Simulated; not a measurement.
# MnH2O2: magnetic order and moments

Aim, for MnH2O2: find which magnetic order is lowest.

Computed with an electronic-structure code (DFT PBE, scalar-relativistic, plane waves, PAW for the base; runs at other levels say so in their headings and inputs, unless a step's input says otherwise).

2 further runs of the same task are left out: 2 that didn't finish.

## (1) The structure to begin with

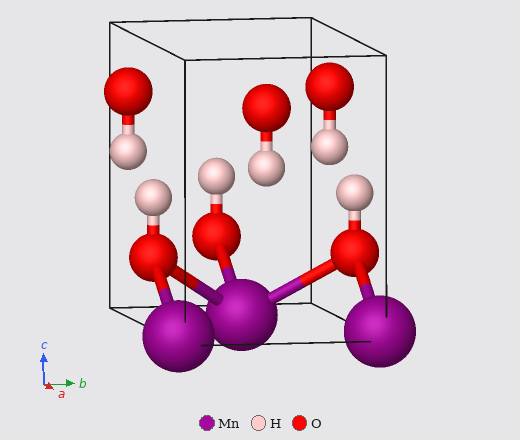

Start, viewed slightly off an axis; manganese purple, hydrogen pink, oxygen red. The cell drawn here is the conventional one.

Cell or atoms stand a little off a more symmetric structure (P-3m1 at a tolerance of 0.3 Å), so results at this geometry aren't those of that ideal crystal.

As a file:

```
CELL_PARAMETERS angstrom
2.87056 -1.65859 0.00000
2.87056 1.65859 0.00000
-0.00867 0.00000 4.62649
ATOMIC_POSITIONS crystal
Mn 0.91290 0.91290 0.02226
H 0.57869 0.57869 0.46290
H 0.24434 0.24434 0.58113
O 0.57926 0.57926 0.25387
O 0.24541 0.24541 0.79023
```

Source of the structure: the Materials Project (structure only). It is taken as it stands there.

## (2) The base run, which the others are set against

File input.yaml:

```yaml
crystal:
  lattice:
    - [2.8705564516, -1.6585866287, 0.0]
    - [2.8705564516, 1.6585866287, 0.0]
    - [-0.0086675888, 0.0, 4.6264882255]
  atoms:
    - { symbol: Mn, position: [0.91289782, 0.91289782, 0.02225726], spin: 4.61 }
    - { symbol: H, position: [0.57868567, 0.57868567, 0.46290034] }
    - { symbol: H, position: [0.24433749, 0.24433749, 0.58113254] }
    - { symbol: O, position: [0.57925873, 0.57925873, 0.25387189] }
    - { symbol: O, position: [0.2454061, 0.2454061, 0.79023397] }
basis:
  ecutwfc: 420
kpoints:
  mp_grid: { grid: [12, 12, 8] }
hamiltonian:
  xc: pbe
scf:
  occupations: { method: gaussian, width: 0.02 }
output:
  forces: true
  stress: true
  eigenvalues: true
  populations: true
  write_density: true
  write_potential: true
  elf: true
  volumetric_format: npy
magnetization:
  spin_polarized: true
```

It was run beforehand and gave: -1013.1931 eV/atom at zero smearing, pressure 3.66 GPa, largest force 0.296 eV/Å, gap on the mesh 0.58 eV, site moments Mn +4.19 μB, in 13 SCF cycles and 1.8 min.

## (3) Relaxation, start: no spin polarisation

input.yaml: that of step 2 with these lines changed.

```diff
@@ -6,3 +6,3 @@
   atoms:
-    - { symbol: Mn, position: [0.91289782, 0.91289782, 0.02225726], spin: 4.61 }
+    - { symbol: Mn, position: [0.91289782, 0.91289782, 0.02225726] }
     - { symbol: H, position: [0.57868567, 0.57868567, 0.46290034] }
@@ -23,3 +23,2 @@
   eigenvalues: true
-  populations: true
   write_density: true
@@ -28,3 +27,6 @@
   volumetric_format: npy
-magnetization:
-  spin_polarized: true
+relax:
+  adjacent_minimum: "off"
+  f_tol: 0.01
+  max_steps: 60
+  cell: { stress_tol: 0.05 }
```

Started as:

```bash
$ dft run input.yaml --threads 1 --pin off --max-ram 2560MiB --backend cpu --events-out ev --progress --plain --runs-dir out
```

The program printed:

```text
Warning: RAYON_NUM_THREADS=1 ignored (pool sized by the plan → 1); use --threads N
Engine: dft, aarch64-unknown-linux-gnu
Pseudopotentials: kind: paw
Pseudopotential: Mn, paw, valence charge 15, recommended cutoff 420 eV (normal), Mn.paw
Pseudopotential: H, paw, valence charge 1, recommended cutoff 420 eV (normal), H.paw
Pseudopotential: O, paw, valence charge 6, recommended cutoff 420 eV (normal), O.paw
Functional definition: PBE
  parameter kappa = 0.804
  parameter beta = 0.06672455060314922
  exchange = pbe_x(kappa = kappa, mu = beta*pi^2/3)
  correlation = pbe_c(beta = beta)
Crystal: 5 atoms, lattice volume = 44.054 Å³
Basis set: ecut = 420 eV, 915 PW (Γ), exchange–correlation on 48×48×64 points (8 copies of the dense FFT grid, shifted against one another)
Bands: 20, of which v1, the nominal top of the filled ones, is band 15 counted from 1 (14 counted from 0)
Symmetry: 2 space group operations
Space group: Cm (ITA 8), of the structure as read, at distance tolerance 3.5e-5 Å
k-points: 320 of 1152 (time reversal used)
Non-local potential: Mn, projectors of the file, l = 0: 3, l = 1: 2, l = 2: 3, l = 3: 1
Non-local potential: H, projectors of the file, l = 0: 2, l = 1: 1
Non-local potential: O, projectors of the file, l = 0: 2, l = 1: 2, l = 2: 1
PAW form: soft (Blöchl's): semilocal exchange-correlation on the pseudo side does not see the compensation charge
PAW one-centre angular grid: Mn, 590 points (default); XC on 64 Gauss nodes
PAW one-centre angular grid: H, 110 points (default); XC on 64 Gauss nodes
PAW one-centre angular grid: O, 110 points (default); XC on 64 Gauss nodes
Initial density: superposition of atomic densities (neutral atoms: chi_scale 0, normalization atom), corrected by the library's trained network
Initial wavefunctions: pseudopotential atomic-orbital guess
Functional: x = pbe(κ = 0.804, μ = 0.2195149727645171), c = pbe(β = 0.06672455060314922)
SCF iter   1: F=—  HF=-5063.617100 eV  |F-HF|=—  |Δ(HF+E_count)|=         —  Δρ=4.08e-3  dr2=2.16e-3  ethr=1.77e-3  ⟨swp⟩=4.7  Hψ=25149  notcnv=0
preconditioner: auto → LDOS  [metal: Δε(μ)=0.001 eV  Ē_g=11.360 eV  σ=0.020 eV  W_gap=0.01  n_scr=8 (ndim 8)  ℏωp=25.6 eV  f_vac=0.033  D(μ)=23.07/eV (n_scr^D=686)  β→1.0]
SCF iter   2: F=—  HF=-5063.617791 eV  |F-HF|=—  |Δ(HF+E_count)|=   6.91e-4  Δρ=6.15e-3  dr2=4.59e-3  ethr=7.44e-6  ⟨swp⟩=2.0  Hψ=14200  notcnv=0  defer=320
SCF iter   3: F=—  HF=-5063.619833 eV  |F-HF|=—  |Δ(HF+E_count)|=   2.04e-3  Δρ=1.50e-2  dr2=2.50e-2  ethr=7.44e-6  ⟨swp⟩=2.0  Hψ=11697  notcnv=0  defer=320  recentre
SCF iter   4: F=—  HF=-5063.617353 eV  |F-HF|=—  |Δ(HF+E_count)|=   2.48e-3  Δρ=1.87e-3  dr2=8.40e-4  ethr=7.44e-6  ⟨swp⟩=2.0  Hψ=6736  notcnv=0  defer=320
SCF iter   5: F=—  HF=-5063.617324 eV  |F-HF|=—  |Δ(HF+E_count)|=   2.84e-5  Δρ=1.27e-3  dr2=5.02e-4  ethr=2.90e-6  ⟨swp⟩=1.0  Hψ=6080  notcnv=0  defer=320
SCF iter   6: F=—  HF=-5063.617277 eV  |F-HF|=—  |Δ(HF+E_count)|=   4.78e-5  Δρ=7.19e-4  dr2=1.76e-4  ethr=1.73e-6  ⟨swp⟩=1.1  Hψ=6101  notcnv=0  defer=320
SCF iter   7: F=—  HF=-5063.617263 eV  |F-HF|=—  |Δ(HF+E_count)|=   1.37e-5  Δρ=7.13e-4  dr2=7.41e-5  ethr=6.08e-7  ⟨swp⟩=1.0  Hψ=6087  notcnv=0  defer=320
SCF iter   8: F=—  HF=-5063.617235 eV  |F-HF|=—  |Δ(HF+E_count)|=   2.83e-5  Δρ=1.36e-4  dr2=4.68e-6  ethr=2.55e-7  ⟨swp⟩=1.3  Hψ=6202  notcnv=0  defer=320
SCF iter   9: F=—  HF=-5063.617235 eV  |F-HF|=—  |Δ(HF+E_count)|=   8.50e-7  Δρ=5.99e-5  dr2=4.95e-7  ethr=1.61e-8  ⟨swp⟩=2.1  Hψ=8505  notcnv=0  defer=320
SCF iter  10: F=-5063.617236 eV  HF=-5063.617236 eV  |F-HF|=1.58e-8  |Δ(HF+E_count)|=   1.40e-7  Δρ=1.33e-5  dr2=3.66e-8  ethr=3.45e-10  ⟨swp⟩=10.3  Hψ=43629  notcnv=0
SCF 1 converged in 10 iterations: F = -5063.617236 eV  dr2 = 3.66e-8
relax step   1: F+E_penalty+E_count = -5063.61723561 eV  Δ(F+E_penalty+E_count) = +0.000e0 eV  max|allowed force component| = 1.579e0 eV/Å  Δτ_max = 0.0000 Å  P = -15.525 GPa  Ω = 44.054 Å³  (10 SCF iters, dr2 threshold 1.00e-7 eV, accepted)
Crystal: 5 atoms, lattice volume = 39.566 Å³
Basis set: ecut = 420 eV, 767 PW (Γ), exchange–correlation on 48×48×64 points (8 copies of the dense FFT grid, shifted against one another)
Initial density: handed on by an earlier stage of this run
Initial wavefunctions: those handed on with the density
iter 1 solved again at ethr=1.35e-3 eV; its pass at ethr=3.10e-3 eV (dr2=3.92e-1 eV) is discarded
SCF iter   1: F=—  HF=-5064.163698 eV  |F-HF|=—  |Δ(HF+E_count)|=         —  Δρ=2.68e-2  dr2=3.90e-1  ethr=1.35e-3  ⟨swp⟩=1.0  Hψ=36877  notcnv=0
preconditioner: auto → LDOS  [metal: Δε(μ)=0.000 eV  Ē_g=11.990 eV  σ=0.020 eV  W_gap=0.01  n_scr=8 (ndim 8)  ℏωp=27.1 eV  f_vac=0.019  D(μ)=16.95/eV (n_scr^D=466)  β→1.0]
SCF iter   2: F=—  HF=-5064.131660 eV  |F-HF|=—  |Δ(HF+E_count)|=   3.20e-2  Δρ=3.65e-2  dr2=2.02e-1  ethr=1.34e-3  ⟨swp⟩=2.7  Hψ=10815  notcnv=0  defer=3
SCF iter   3: F=—  HF=-5064.104113 eV  |F-HF|=—  |Δ(HF+E_count)|=   2.75e-2  Δρ=1.81e-2  dr2=9.10e-2  ethr=6.96e-4  ⟨swp⟩=2.0  Hψ=9823  notcnv=0  defer=241
SCF iter   4: F=—  HF=-5064.097226 eV  |F-HF|=—  |Δ(HF+E_count)|=   6.89e-3  Δρ=9.29e-3  dr2=3.55e-2  ethr=3.14e-4  ⟨swp⟩=2.0  Hψ=7284  notcnv=0  defer=305
SCF iter   5: F=—  HF=-5064.096664 eV  |F-HF|=—  |Δ(HF+E_count)|=   5.62e-4  Δρ=1.74e-2  dr2=3.17e-2  ethr=1.22e-4  ⟨swp⟩=2.0  Hψ=8241  notcnv=0  defer=320
SCF iter   6: F=—  HF=-5064.092774 eV  |F-HF|=—  |Δ(HF+E_count)|=   3.89e-3  Δρ=3.01e-3  dr2=1.49e-3  ethr=1.09e-4  ⟨swp⟩=2.0  Hψ=7934  notcnv=0  defer=320
SCF iter   7: F=—  HF=-5064.092836 eV  |F-HF|=—  |Δ(HF+E_count)|=   6.22e-5  Δρ=1.07e-3  dr2=1.65e-4  ethr=5.13e-6  ⟨swp⟩=2.0  Hψ=10055  notcnv=0  defer=320
SCF iter   8: F=—  HF=-5064.092836 eV  |F-HF|=—  |Δ(HF+E_count)|=   4.21e-7  Δρ=5.55e-4  dr2=4.40e-5  ethr=5.69e-7  ⟨swp⟩=1.4  Hψ=6877  notcnv=0  defer=320
SCF iter   9: F=—  HF=-5064.092854 eV  |F-HF|=—  |Δ(HF+E_count)|=   1.73e-5  Δρ=1.99e-4  dr2=6.28e-6  ethr=1.52e-7  ⟨swp⟩=2.2  Hψ=8356  notcnv=0  defer=320
SCF iter  10: F=-5064.092859 eV  HF=-5064.092858 eV  |F-HF|=2.61e-7  |Δ(HF+E_count)|=   4.69e-6  Δρ=2.58e-5  dr2=2.51e-7  ethr=1.72e-9  ⟨swp⟩=12.9  Hψ=52075  notcnv=0
SCF 2 converged in 10 iterations: F = -5064.092859 eV  dr2 = 2.51e-7
relax step   2: F+E_penalty+E_count = -5064.09285856 eV  Δ(F+E_penalty+E_count) = -4.756e-1 eV  max|allowed force component| = 6.207e-1 eV/Å  Δτ_max = 0.0288 Å  P = -7.031 GPa  Ω = 39.566 Å³  energy of the carried Pulay correction = +2.157e-2 eV  (10 SCF iters, dr2 threshold 5.00e-7 eV, accepted)
Crystal: 5 atoms, lattice volume = 36.832 Å³
Basis set: ecut = 420 eV, 705 PW (Γ), exchange–correlation on 48×48×64 points (8 copies of the dense FFT grid, shifted against one another)
iter 1 solved again at ethr=8.53e-4 eV; its pass at ethr=3.10e-3 eV (dr2=2.47e-1 eV) is discarded
SCF iter   1: F=—  HF=-5064.225518 eV  |F-HF|=—  |Δ(HF+E_count)|=         —  Δρ=2.69e-2  dr2=2.49e-1  ethr=8.53e-4  ⟨swp⟩=1.1  Hψ=41874  notcnv=0
preconditioner: auto → LDOS  [metal: Δε(μ)=0.000 eV  Ē_g=12.610 eV  σ=0.020 eV  W_gap=0.00  n_scr=8 (ndim 8)  ℏωp=28.0 eV  f_vac=0.027  D(μ)=10.14/eV (n_scr^D=220)  β→1.0]
SCF iter   2: F=—  HF=-5064.229473 eV  |F-HF|=—  |Δ(HF+E_count)|=   3.96e-3  Δρ=3.77e-2  dr2=1.69e-1  ethr=8.53e-4  ⟨swp⟩=2.8  Hψ=11259  notcnv=0  defer=4
SCF iter   3: F=—  HF=-5064.189329 eV  |F-HF|=—  |Δ(HF+E_count)|=   4.01e-2  Δρ=8.23e-3  dr2=2.19e-2  ethr=5.82e-4  ⟨swp⟩=2.1  Hψ=9870  notcnv=0  defer=260
SCF iter   4: F=—  HF=-5064.188118 eV  |F-HF|=—  |Δ(HF+E_count)|=   1.21e-3  Δρ=5.30e-3  dr2=8.64e-3  ethr=7.56e-5  ⟨swp⟩=2.6  Hψ=10262  notcnv=0  defer=317
SCF iter   5: F=—  HF=-5064.187534 eV  |F-HF|=—  |Δ(HF+E_count)|=   5.84e-4  Δρ=5.41e-3  dr2=3.06e-3  ethr=2.98e-5  ⟨swp⟩=2.9  Hψ=9047  notcnv=0  defer=320
SCF iter   6: F=—  HF=-5064.187060 eV  |F-HF|=—  |Δ(HF+E_count)|=   4.74e-4  Δρ=1.66e-3  dr2=3.10e-4  ethr=1.05e-5  ⟨swp⟩=1.9  Hψ=8393  notcnv=0  defer=320
SCF iter   7: F=—  HF=-5064.187106 eV  |F-HF|=—  |Δ(HF+E_count)|=   4.58e-5  Δρ=7.49e-4  dr2=6.05e-5  ethr=1.07e-6  ⟨swp⟩=1.7  Hψ=7666  notcnv=0  defer=320
SCF iter   8: F=—  HF=-5064.187103 eV  |F-HF|=—  |Δ(HF+E_count)|=   3.00e-6  Δρ=2.11e-4  dr2=4.90e-6  ethr=2.09e-7  ⟨swp⟩=1.2  Hψ=6393  notcnv=0  defer=320
SCF iter   9: F=—  HF=-5064.187106 eV  |F-HF|=—  |Δ(HF+E_count)|=   3.12e-6  Δρ=7.77e-5  dr2=6.61e-7  ethr=1.69e-8  ⟨swp⟩=2.2  Hψ=10177  notcnv=0  defer=320
SCF iter  10: F=-5064.187107 eV  HF=-5064.187107 eV  |F-HF|=7.96e-9  |Δ(HF+E_count)|=   4.44e-7  Δρ=1.66e-5  dr2=5.66e-8  ethr=1.72e-9  ⟨swp⟩=14.7  Hψ=52690  notcnv=0
SCF 3 converged in 10 iterations: F = -5064.187107 eV  dr2 = 5.66e-8
  Residual-converged pass: ⟨swp⟩=1.0  Hψ=7684  notcnv=0  max |occ|·‖R‖ = 7.1e-9 eV (tolerance 1.0e-8 eV)  dr2=5.66e-8  dr2_onsite=1.41e-8  max |Δocc| = 6.8e-10
relax step   3: F+E_penalty+E_count = -5064.18710668 eV  Δ(F+E_penalty+E_count) = -9.425e-2 eV  max|allowed force component| = 3.190e-1 eV/Å  Δτ_max = 0.0617 Å  P = +4.784 GPa  Ω = 36.832 Å³  energy of the carried Pulay correction = +3.589e-2 eV  (10 SCF iters, dr2 threshold 5.00e-7 eV, accepted)
[... from here on, the SCF cycles and remarks between the steps are left out ...]
relax step   4: F+E_penalty+E_count = -5064.20564804 eV  Δ(F+E_penalty+E_count) = -1.854e-2 eV  max|allowed force component| = 3.510e-1 eV/Å  Δτ_max = 0.0101 Å  P = +1.172 GPa  Ω = 37.450 Å³  energy of the carried Pulay correction = +3.257e-2 eV  (7 SCF iters, dr2 threshold 5.00e-7 eV, accepted)
relax step   5: F+E_penalty+E_count = -5064.21164354 eV  Δ(F+E_penalty+E_count) = -5.995e-3 eV  max|allowed force component| = 8.298e-2 eV/Å  Δτ_max = 0.0677 Å  P = -0.358 GPa  Ω = 38.839 Å³  energy of the carried Pulay correction = +2.529e-2 eV  (9 SCF iters, dr2 threshold 5.00e-7 eV, accepted)
relax step   6: F+E_penalty+E_count = -5064.21364663 eV  Δ(F+E_penalty+E_count) = -2.003e-3 eV  max|allowed force component| = 5.062e-2 eV/Å  Δτ_max = 0.0065 Å  P = -0.210 GPa  Ω = 38.827 Å³  energy of the carried Pulay correction = +2.535e-2 eV  (7 SCF iters, dr2 threshold 5.00e-7 eV, accepted)
relax step   7: F+E_penalty+E_count = -5064.21422639 eV  Δ(F+E_penalty+E_count) = -5.798e-4 eV  max|allowed force component| = 1.427e-1 eV/Å  Δτ_max = 0.0418 Å  P = -0.348 GPa  Ω = 39.510 Å³  energy of the carried Pulay correction = +2.186e-2 eV  (8 SCF iters, dr2 threshold 5.00e-7 eV, accepted)
relax step   8: F+E_penalty+E_count = -5064.20379905 eV  Δ(F+E_penalty+E_count) = +1.043e-2 eV  max|allowed force component| = 3.423e-1 eV/Å  Δτ_max = 0.0958 Å  P = -0.895 GPa  Ω = 41.001 Å³  energy of the carried Pulay correction = +1.443e-2 eV  (10 SCF iters, dr2 threshold 5.00e-7 eV, rejected (line search))
relax step   9: F+E_penalty+E_count = -5064.22697882 eV  Δ(F+E_penalty+E_count) = -1.275e-2 eV  max|allowed force component| = 8.150e-2 eV/Å  Δτ_max = 0.0292 Å  P = -0.536 GPa  Ω = 39.832 Å³  energy of the carried Pulay correction = +2.023e-2 eV  (13 SCF iters, accepted)
relax step  10: F+E_penalty+E_count = -5064.23624861 eV  Δ(F+E_penalty+E_count) = -9.270e-3 eV  max|allowed force component| = 7.145e-2 eV/Å  Δτ_max = 0.0242 Å  P = -0.769 GPa  Ω = 39.850 Å³  energy of the carried Pulay correction = +2.014e-2 eV  (7 SCF iters, dr2 threshold 5.00e-7 eV, accepted)
relax step  11: F+E_penalty+E_count = -5064.24548375 eV  Δ(F+E_penalty+E_count) = -9.235e-3 eV  max|allowed force component| = 6.242e-2 eV/Å  Δτ_max = 0.0444 Å  P = -0.359 GPa  Ω = 39.270 Å³  energy of the carried Pulay correction = +2.308e-2 eV  (7 SCF iters, dr2 threshold 5.00e-7 eV, accepted)
relax step  12: F+E_penalty+E_count = -5064.25495113 eV  Δ(F+E_penalty+E_count) = -9.467e-3 eV  max|allowed force component| = 3.735e-2 eV/Å  Δτ_max = 0.0678 Å  P = -0.020 GPa  Ω = 38.441 Å³  energy of the carried Pulay correction = +2.735e-2 eV  (7 SCF iters, dr2 threshold 5.00e-7 eV, accepted)
relax step  13: F+E_penalty+E_count = -5064.25613453 eV  Δ(F+E_penalty+E_count) = -1.183e-3 eV  max|allowed force component| = 7.619e-2 eV/Å  Δτ_max = 0.0251 Å  P = -0.451 GPa  Ω = 38.183 Å³  energy of the carried Pulay correction = +2.870e-2 eV  (6 SCF iters, dr2 threshold 3.58e-7 eV, rejected (line search))
relax step  14: F+E_penalty+E_count = -5064.25653083 eV  Δ(F+E_penalty+E_count) = -1.580e-3 eV  max|allowed force component| = 7.011e-3 eV/Å  Δτ_max = 0.0114 Å  P = +0.007 GPa  Ω = 38.233 Å³  energy of the carried Pulay correction = +2.843e-2 eV  (9 SCF iters, accepted)
relax step  15: F+E_penalty+E_count = -5064.25715492 eV  Δ(F+E_penalty+E_count) = -6.241e-4 eV  max|allowed force component| = 5.907e-3 eV/Å  Δτ_max = 0.0081 Å  P = -0.040 GPa  Ω = 38.131 Å³  energy of the carried Pulay correction = +2.897e-2 eV  (7 SCF iters, dr2 threshold 6.81e-9 eV, accepted)
relax step  16: F+E_penalty+E_count = -5064.25724348 eV  Δ(F+E_penalty+E_count) = -8.856e-5 eV  max|allowed force component| = 4.203e-2 eV/Å  Δτ_max = 0.0018 Å  P = +0.106 GPa  Ω = 38.113 Å³  energy of the carried Pulay correction = +2.906e-2 eV  (6 SCF iters, dr2 threshold 5.94e-8 eV, rejected (line search))
Crystal: 5 atoms, lattice volume = 38.125 Å³
iter 1 solved again at ethr=6.63e-8 eV; its pass at ethr=3.10e-3 eV (dr2=1.92e-5 eV) is discarded
SCF iter   1: F=—  HF=-5064.257212 eV  |F-HF|=—  |Δ(HF+E_count)|=         —  Δρ=3.86e-4  dr2=2.18e-5  ethr=6.63e-8  ⟨swp⟩=3.0  Hψ=38669  notcnv=0
preconditioner: auto → LDOS  [metal: Δε(μ)=0.002 eV  Ē_g=12.398 eV  σ=0.020 eV  W_gap=0.06  n_scr=10 (ndim 8)  ℏωp=27.6 eV  f_vac=0.044  D(μ)=4.75/eV (n_scr^D=72)  β→1.0]
SCF iter   2: F=—  HF=-5064.257222 eV  |F-HF|=—  |Δ(HF+E_count)|=   1.03e-5  Δρ=2.42e-4  dr2=1.20e-5  ethr=6.63e-8  ⟨swp⟩=2.0  Hψ=9903  notcnv=0
SCF iter   3: F=—  HF=-5064.257217 eV  |F-HF|=—  |Δ(HF+E_count)|=   5.26e-6  Δρ=1.02e-4  dr2=1.35e-6  ethr=4.13e-8  ⟨swp⟩=2.0  Hψ=9695  notcnv=0
SCF iter   4: F=—  HF=-5064.257214 eV  |F-HF|=—  |Δ(HF+E_count)|=   2.32e-6  Δρ=6.66e-5  dr2=5.14e-7  ethr=4.65e-9  ⟨swp⟩=2.1  Hψ=10610  notcnv=0
SCF iter   5: F=—  HF=-5064.257214 eV  |F-HF|=—  |Δ(HF+E_count)|=   1.18e-7  Δρ=1.13e-5  dr2=1.68e-8  ethr=1.77e-9  ⟨swp⟩=1.0  Hψ=6410  notcnv=0
SCF iter   6: F=—  HF=-5064.257214 eV  |F-HF|=—  |Δ(HF+E_count)|=  4.19e-10  Δρ=3.10e-6  dr2=1.28e-9  ethr=5.80e-11  ⟨swp⟩=2.4  Hψ=11017  notcnv=0
SCF iter   7: F=—  HF=-5064.257214 eV  |F-HF|=—  |Δ(HF+E_count)|=  2.73e-11  Δρ=6.45e-7  dr2=9.36e-11  ethr=4.42e-12  ⟨swp⟩=2.1  Hψ=10690  notcnv=0
SCF iter   8: F=-5064.257214 eV  HF=-5064.257214 eV  |F-HF|=0.00e0  |Δ(HF+E_count)|=  4.91e-11  Δρ=1.62e-7  dr2=2.93e-12  ethr=1.00e-12  ⟨swp⟩=7.7  Hψ=36693  notcnv=0
SCF 17 converged in 8 iterations: F = -5064.257214 eV  dr2 = 2.93e-12
relax step  17: F+E_penalty+E_count = -5064.25721432 eV  Δ(F+E_penalty+E_count) = -5.940e-5 eV  max|allowed force component| = 2.908e-3 eV/Å  Δτ_max = 0.0007 Å  P = +0.001 GPa  Ω = 38.125 Å³  energy of the carried Pulay correction = +2.900e-2 eV  (8 SCF iters, accepted)
Crystal: 5 atoms, lattice volume = 38.082 Å³
iter 1 solved again at ethr=3.48e-7 eV; its pass at ethr=3.10e-3 eV (dr2=1.01e-4 eV) is discarded
SCF iter   1: F=—  HF=-5064.257428 eV  |F-HF|=—  |Δ(HF+E_count)|=         —  Δρ=1.03e-3  dr2=1.01e-4  ethr=3.48e-7  ⟨swp⟩=3.0  Hψ=40340  notcnv=0
preconditioner: auto → LDOS  [metal: Δε(μ)=0.002 eV  Ē_g=12.399 eV  σ=0.020 eV  W_gap=0.06  n_scr=10 (ndim 8)  ℏωp=27.6 eV  f_vac=0.042  D(μ)=4.79/eV (n_scr^D=74)  β→1.0]
Step cancelled. What follows is not a result of the run: it is the report of the last solve that finished, which converged after 8 SCF iterations.
Free energy (F): -5064.257214 eV
Harris-Foulkes:  -5064.257214 eV  (|F-HF|=0.00e0)
Internal energy: -5064.256264 eV  (E = F + TS)
E sigma→0 (E₀):  -5064.256739 eV
Entropy (-TS):   -0.000950 eV (-0.190 meV/atom)
Fermi energy:    10.182526 eV
--- Per-component energies (eV) ---
  E_band       = -334.975690
  E_kinetic    = 686.040902
  E_local      = -3572.635348  (includes V_loc(G=0)·N_el)
  E_nonlocal   = 345.249593
  E_hartree    = 1468.450714
  E_xc         = -277.685418
  E_vxc        = -355.103064  (∫ρ·V_xc dr)
  E_paw        = -1619.954216  (= ΣΔE_a)
  E_vpaw       = -375.430988  (= ΣTr[D̂ρ^β])
  E_aug_tail   = 0.001766  (compensation charges beyond the density's cutoff)
  E_ewald      = -2093.724257
  E_smearing   = -0.000950  (= −TS)
  E_closure    = -0.000000  (closes the sum)
  Σ components = -5064.257214   (vs F -5064.257214, Δ=0.00e0)
--- Forces (eV/Å), atoms counted from 1 ---
  atom   1  Mn    -0.00004493     0.00000000     0.00004673
  atom   2  H     -0.00148727     0.00000000     0.00140766
  atom   3  H      0.00162707     0.00000000    -0.00186409
  atom   4  O      0.00281274     0.00000000    -0.00216124
  atom   5  O     -0.00290754     0.00000000     0.00257104
  max |Σ_I F_I| component: 9.09e-8 eV/Å
--- Stress (GPa, compression-positive) ---
       -0.836545       0.000000      -0.034346
        0.000000      -0.832390       0.000000
       -0.034346       0.000000      -0.850810
  P = ⅓ Tr σ = -0.8399 GPa (-8.399 kbar)
--- Band table (eV; the first three rows and the last of 320) ---
  k-point 0: bands = ["-69.1361", "-38.1742", "-37.8842", "-37.6648", "-12.9067", "-11.7145", "-1.8183", "2.1467", "3.5379", "4.0408", "5.3450", "5.7896", "9.0220", "9.2913", "9.8675", "10.4100", "11.5169", "11.8481", "15.3379", "18.3474"]
  k-point 1: bands = ["-69.1361", "-38.1742", "-37.8842", "-37.6648", "-12.8693", "-11.7667", "-1.6988", "1.9606", "3.5475", "4.0488", "5.3294", "5.7806", "9.0203", "9.3290", "9.8744", "10.5517", "11.5244", "11.8625", "15.4096", "18.1481"]
  k-point 2: bands = ["-69.1360", "-38.1742", "-37.8842", "-37.6648", "-12.7616", "-11.9094", "-1.3655", "1.4780", "3.5701", "4.0661", "5.2911", "5.7585", "9.0161", "9.3779", "9.8775", "10.9740", "11.5431", "11.8967", "15.5314", "17.7470"]
  k-point 319: bands = ["-69.1199", "-38.2598", "-37.9296", "-37.6867", "-11.9400", "-11.5370", "-0.5409", "0.7684", "2.7014", "3.4030", "3.4106", "4.1648", "9.2297", "10.2641", "10.2903", "11.5042", "12.0187", "14.4732", "15.2496", "17.6285"]
End of that report.
Error: SIGTERM received: cancelled by the caller after 1 completed SCF iterations
```

Run time: 11 min. Hardware: 1 thread of Arm Neoverse V1, shared host.

It was stopped at the time limit.

Stopped at the time limit and not shown: ferromagnetic.

[end of part 1 of 3]
